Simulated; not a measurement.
## Rb: 8 runs along one coordinate

System: Rb (Fmmm, 1 atom in the cell).
Method: DFT LDA, scalar-relativistic, plane waves, PAW, no spin polarisation.

The 8 runs differ only in the geometry, by a strain of the cell at fixed fractional positions. Against run 4, the strain is εxx = η, εxy = 0.04 η and εyy = η. The structure derives from an entry of the Crystallography Open Database.

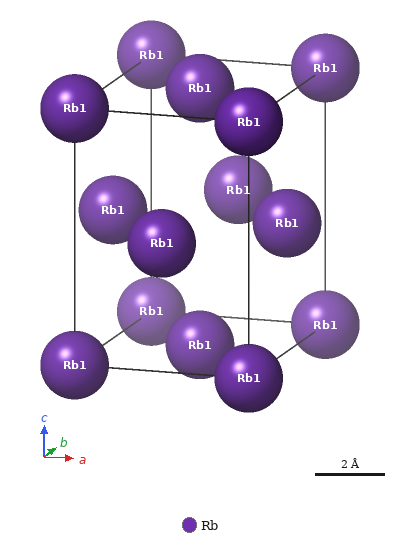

Figure 1. The structure of run 4 (spheres-only view of the cell 4 times as large as that of the calculation, set on its symmetry axes, seen slightly off an axis; atoms are numbered from 1 in the order of the input).

### Input of run 4
```yaml
crystal:
  lattice:
    - [-2.7411923921, 2.7411923921, 2.694046577]
    - [2.7411923921, -2.7411923921, 2.694046577]
    - [2.5526091317, 2.5526091317, -2.694046577]
  atoms:
    - { symbol: Rb, position: [0.0, 0.0, 0.0] }
basis:
  ecutwfc: 420
kpoints:
  mp_grid: { grid: [12, 12, 12] }
hamiltonian:
  xc: lda
scf:
  occupations: { method: gaussian, width: 0.15 }
output:
  forces: true
  stress: true
  eigenvalues: true
```

Command:
```bash
dft run input.yaml --threads 1 --pin off --max-ram 2048MiB --backend cpu --events-out ev --progress --plain --runs-dir out
```

Run 2 differs from it as follows:
```diff
-    - [-2.7411923921, 2.7411923921, 2.694046577]
-    - [2.7411923921, -2.7411923921, 2.694046577]
-    - [2.5526091317, 2.5526091317, -2.694046577]
+    - [-2.6469007619, 2.6469007619, 2.694046577]
+    - [2.6469007619, -2.6469007619, 2.694046577]
+    - [2.4583175015, 2.4583175015, -2.694046577]
```

### Results, with one run withheld

| run | strain parameter η (%) | free energy per atom, from the lowest run given (meV) | pressure (GPa) |
| --- | --- | --- | --- |
| 1 | −5.3503 | 18.80 | 0.65 |
| 2 | −3.5669 | ? | ? |
| 3 | −1.7834 | 4.12 | 0.27 |
| 4 | 0.0000 | 0.88 | 0.12 |
| 5 | 1.7834 | 0.00 | −0.01 |
| 6 | 3.5669 | 1.22 | −0.13 |
| 7 | 5.3503 | 4.31 | −0.22 |
| 8 | 7.1337 | 9.07 | −0.31 |

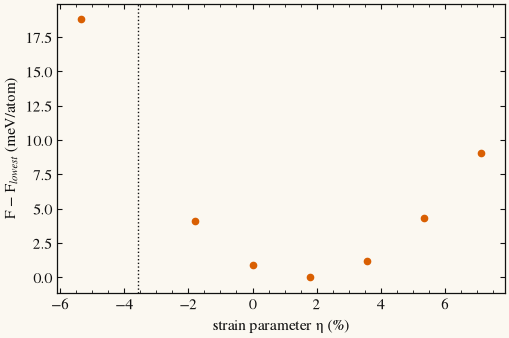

Figure 2. Free energy per atom of the runs given; the dotted line marks run 2.

Fit the runs given and predict run 2.

A cubic polynomial in the coordinate, fitted to the 7 runs given, misses them by at most 0.02 meV per atom. With x = η − 1.5287, it reads F = −0.02499 − 0.050609 x + 0.33961 x² − 0.0073815 x³ (meV per atom). At run 2 it gives 10.03 meV per atom, and the run itself gives 9.99. The fit has its minimum at η = 1.6034 %.

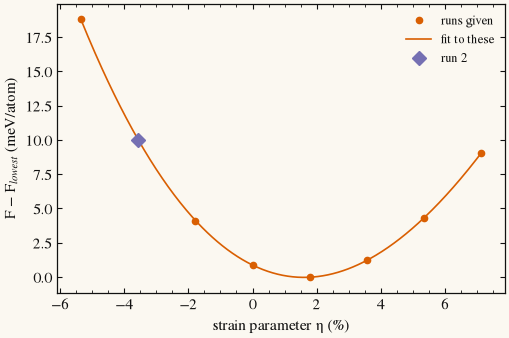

Figure 3. The fit and the withheld run.

### Output, shortened to warnings, some set-up lines, iterations and results (run 2)
```
Basis set: ecut = 420 eV, 1383 PW (Γ)
Symmetry: 8 space group operations
k-points: 280 of 1728
Initial density: superposition of atomic densities (neutral atoms: chi_scale 0, normalization atom), corrected by the library's trained network
[...]
SCF iter   1: F=—  HF=-3170.748222 eV  |F-HF|=—  |Δ(HF+E_count)|=         —  Δρ=2.96e-3  dr2=2.39e-3  ethr=1.77e-3  ⟨swp⟩=6.6  Hψ=20523  notcnv=0
SCF iter   2: F=—  HF=-3170.747876 eV  |F-HF|=—  |Δ(HF+E_count)|=   3.46e-4  Δρ=1.52e-3  dr2=6.57e-4  ethr=2.66e-5  ⟨swp⟩=1.9  Hψ=5471  notcnv=0
SCF iter   3: F=—  HF=-3170.747815 eV  |F-HF|=—  |Δ(HF+E_count)|=   6.15e-5  Δρ=1.60e-4  dr2=2.46e-5  ethr=7.30e-6  ⟨swp⟩=2.2  Hψ=3791  notcnv=0
SCF iter   4: F=—  HF=-3170.747821 eV  |F-HF|=—  |Δ(HF+E_count)|=   6.42e-6  Δρ=7.89e-5  dr2=3.80e-6  ethr=2.73e-7  ⟨swp⟩=2.4  Hψ=3724  notcnv=0
SCF iter   5: F=—  HF=-3170.747822 eV  |F-HF|=—  |Δ(HF+E_count)|=   5.18e-7  Δρ=2.76e-5  dr2=7.72e-7  ethr=4.22e-8  ⟨swp⟩=1.6  Hψ=3110  notcnv=0
SCF iter   6: F=-3170.747822 eV  HF=-3170.747822 eV  |F-HF|=3.96e-10  |Δ(HF+E_count)|=   1.10e-7  Δρ=4.88e-6  dr2=3.71e-8  ethr=1.11e-9  ⟨swp⟩=5.3  Hψ=13173  notcnv=0
SCF 1 converged in 6 iterations: F = -3170.747822 eV  dr2 = 3.71e-8
SCF converged after 6 iterations
Free energy (F): -3170.747822 eV
Harris-Foulkes:  -3170.747822 eV  (|F-HF|=3.96e-10)
Internal energy: -3170.736722 eV  (E = F + TS)
E sigma→0 (E₀):  -3170.742272 eV
Entropy (-TS):   -0.011100 eV (-11.100 meV/atom)
Fermi energy:    2.941943 eV
--- Per-component energies (eV) ---
  E_band       = -108.978911
  E_kinetic    = 191.455810
  E_local      = -657.814126  (includes V_loc(G=0)·N_el)
  E_nonlocal   = 178.173188
  E_hartree    = 176.926690
  E_xc         = -127.773033
  E_vxc        = -134.694539  (∫ρ·V_xc dr)
  E_paw        = -2523.684612  (= ΣΔE_a)
  E_vpaw       = -39.949447  (= ΣTr[D̂ρ^β])
  E_aug_tail   = -0.000002  (compensation charges beyond the density's cutoff)
  E_ewald      = -408.291898
  E_core_change = 0.271259  (= ΣΔE_core)
  E_smearing   = -0.011100  (= −TS)
  E_closure    = 0.000000  (closes the sum)
  Σ components = -3170.747822   (vs F -3170.747822, Δ=0.00e0)
--- Forces (eV/Å), atoms counted from 1 ---
  atom   1  Rb     0.00000000     0.00000000     0.00000000
  max |Σ_I F_I| component: 0.00e0 eV/Å
--- Stress (GPa, compression-positive) ---
        0.444051       0.167616      -0.000000
        0.167616       0.444051      -0.000000
       -0.000000      -0.000000       0.460188
  P = ⅓ Tr σ = 0.4494 GPa (4.494 kbar)
```

Cost: 8 timed runs behind this (LDA single point) took 5.3 to 7.1 s of wall time each (median 6.2 s), on one thread of Intel Xeon Platinum 8488C (Sapphire Rapids). The hosts were shared, and the program was a development build.
